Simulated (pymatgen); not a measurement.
# X-ray and neutron powder patterns of Ti₃Si

Ti₃Si (space group P6₃/mmc, No. 194), a = 5.631 Å and c = 4.505 Å (computed by DFT). Both patterns were computed from this one structure by kinematic theory, for Co Kα radiation (1.7903 Å) and neutrons of 1.5402 Å (nuclear scattering alone). The axis Q = 4π sin θ/λ doesn’t depend on the wavelength, so lines of the same planes stand at the same place.

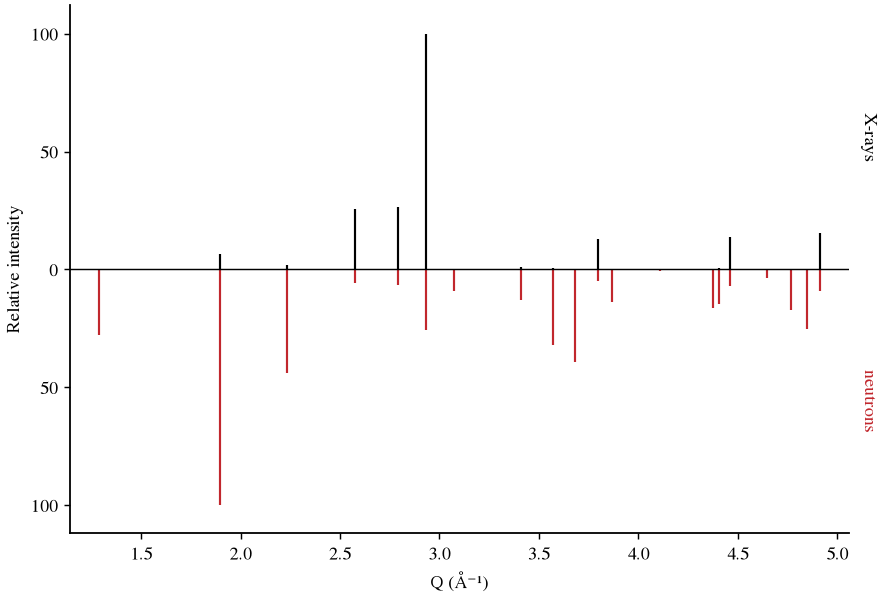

In the range that both cover, (201) (d = 2.144 Å) is the strongest line with X-rays and (101) (d = 3.309 Å) with neutrons. (101) goes from 7 % with X-rays to 100 % with neutrons. (201) goes from 100 % with X-rays to 26 % with neutrons. X-rays scatter from electrons, so Ti with 22 of them outweighs Si with 14, and the atoms' scattering falls off towards high Q. Neutrons scatter from nuclei, without such a fall-off, and with scattering lengths that have nothing to do with the number of electrons: −3.4 fm for Ti and 4.1 fm for Si. The negative sign of Ti means a phase opposite to that of the other nuclei. The X-ray pattern was computed with B factors of 0.8 to 0.9 Å², the neutron pattern with B factors of 1.2 to 1.6 Å². Both patterns are scaled to their strongest line in the range shown; lines under about 0.5 % are missing. The run says nothing on whether this crystal structure is the stable one.

Measured cost of the runs behind these results (pymatgen, Ti3Si), all on 1 thread of Arm Neoverse V1, shared host:

| run | wall time |
| --- | --- |
| X-ray powder pattern | 1.4 s |
| neutron powder pattern | 1.4 s |
